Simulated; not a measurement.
## Run report: Sb³⁺, atomic calculation

Sb³⁺ (Z = 51, 48 electrons) in the configuration [Kr] 4d10 5s2. Computed at this level: Dirac Kohn-Sham, BLYP, spin-unpolarised, spherical densities, finite nucleus (the in-house radial solver).

The input:
```
Z 51
configuration [Kr] 4d10 5s2
relativity Dirac
functional b88,lyp
spin unpolarised
j_filling average
nucleus finite rms 4.6802 fm
c 137.035999084
```

Energies in input and log are in hartree, lengths in bohr (the nuclear radius in fm).

The program's output:
```
1s1/2   1   2.0000       -1114.14971801
2s1/2   1   2.0000        -170.41345869
2p1/2   1   2.0000        -159.51959880
2p3/2   1   4.0000        -150.26073085
3s1/2   1   2.0000         -34.27348345
3p1/2   1   2.0000         -29.81858554
3p3/2   1   4.0000         -28.11049551
3d3/2   1   4.0000         -20.23708525
3d5/2   1   6.0000         -19.88202151
4s1/2   1   2.0000          -6.53818138
4p1/2   1   2.0000          -5.03045377
4p3/2   1   4.0000          -4.71310929
4d3/2   1   4.0000          -2.32580841
4d5/2   1   6.0000          -2.27944363
5s1/2   1   2.0000          -1.43250040
Etot -6482.17044457871
Ekin 6840.243189255501
Encl -15687.628924612429
Eh 2535.6615994436
Exc -170.44630866538233
err 2.7526519367087864e-09
it 15
```

Orbitals:

| orbital | occupation | energy (eV) | ⟨r⟩ (bohr) | outer maximum (bohr) |
| --- | --- | --- | --- | --- |
| 1s | 2 | −30317.6 | 0.02842 | 0.0183 |
| 2s | 2 | −4637.2 | 0.1222 | 0.104 |
| 2p1/2 | 2 | −4340.7 | 0.1032 | 0.0798 |
| 2p3/2 | 4 | −4088.8 | 0.1087 | 0.0844 |
| 3s | 2 | −932.629 | 0.3303 | 0.300 |
| 3p1/2 | 2 | −811.405 | 0.3209 | 0.286 |
| 3p3/2 | 4 | −764.926 | 0.3322 | 0.297 |
| 3d3/2 | 4 | −550.679 | 0.3033 | 0.242 |
| 3d5/2 | 6 | −541.017 | 0.3069 | 0.245 |
| 4s | 2 | −177.913 | 0.7903 | 0.723 |
| 4p1/2 | 2 | −136.886 | 0.8315 | 0.745 |
| 4p3/2 | 4 | −128.250 | 0.8606 | 0.770 |
| 4d3/2 | 4 | −63.288 | 1.014 | 0.840 |
| 4d5/2 | 6 | −62.027 | 1.026 | 0.850 |
| 5s | 2 | −38.980 | 2.025 | 1.81 |

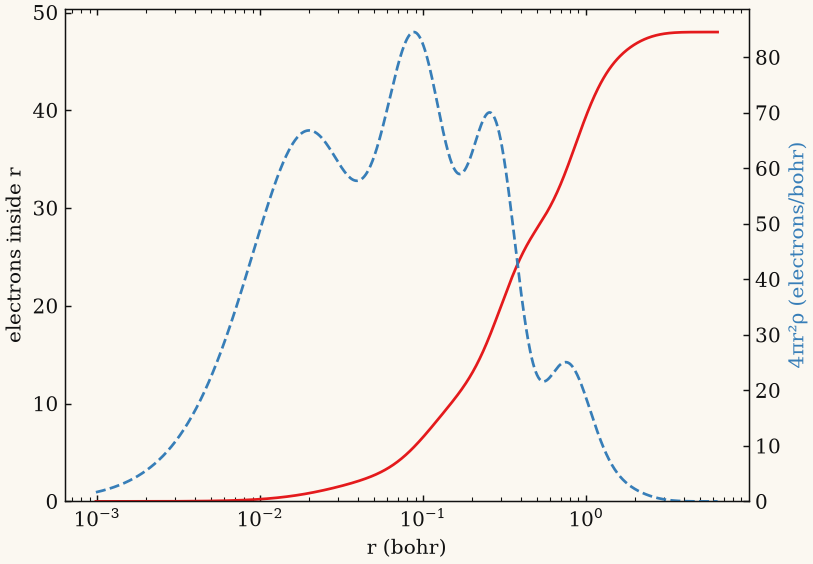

Figure 1. The number of electrons inside radius r (solid) and the radial density 4πr²ρ (dashed). The count levels off at 48 electrons. Half of them lie within 0.374 bohr, 90 % within 1.27 bohr and 99 % within 2.51 bohr. The radial density has minima at 0.0393, 0.169 and 0.551 bohr, where the count stands at 2.0, 11.2 and 29.0; these part the shells that the density resolves.

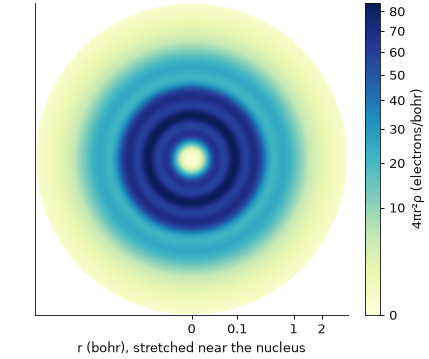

Figure 2. The radial density 4πr²ρ as a disc about the nucleus, with the radius drawn as r to the power 0.35. There are 4 maxima, at r = 0.0201, 0.0882, 0.256 and 0.753 bohr, parted by minima at 0.0393, 0.169 and 0.551 bohr, inside which lie 2.0, 11.2 and 29.0 electrons. The configuration has 5 principal shells, so not every shell has a maximum of its own.

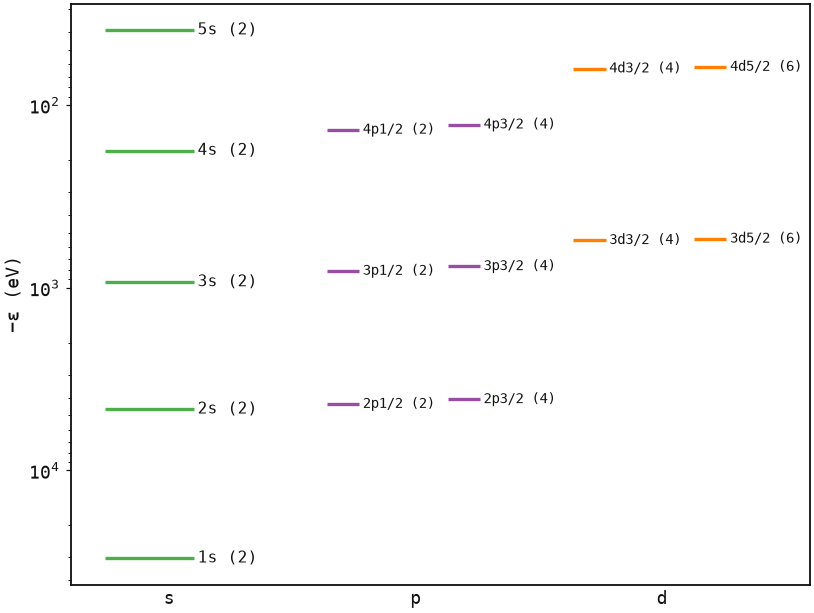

Figure 3. All occupied levels, on a logarithmic scale of binding energy, are drawn by angular momentum (occupations in brackets, the lower j at the left of each column). The highest occupied level is 5s at −39.0 eV. The highest 6 occupied levels, from the top down, are 5s (−39.0 eV), 4d5/2 (−62.0 eV), 4d3/2 (−63.3 eV), 4p3/2 (−128.3 eV), 4p1/2 (−136.9 eV), 4s (−177.9 eV). Spin-orbit splittings: 4d 1.26 eV, 4p 8.64 eV, 3d 9.66 eV, 3p 46.5 eV. The measured ionisation energy (NIST) is 43.8 eV; minus the highest level, 39.0 eV, lies 11 % below it, as is usual for a semilocal functional, whose potential decays too fast.

Summary:

- outcome: converged
- total energy: −6482.1704 hartree
- kinetic energy: 6840.2432 hartree
- electron–nucleus energy: −15687.6289 hartree
- Hartree energy: 2535.6616 hartree
- exchange–correlation energy: −170.446309 hartree
- radius at density 0.001 e/bohr³: 3.45 bohr
- SCF iterations: 15
- hardware: 1 CPU thread, shared host

The run behind this needed 0.09 s (wall time) on one thread (processor not recorded).
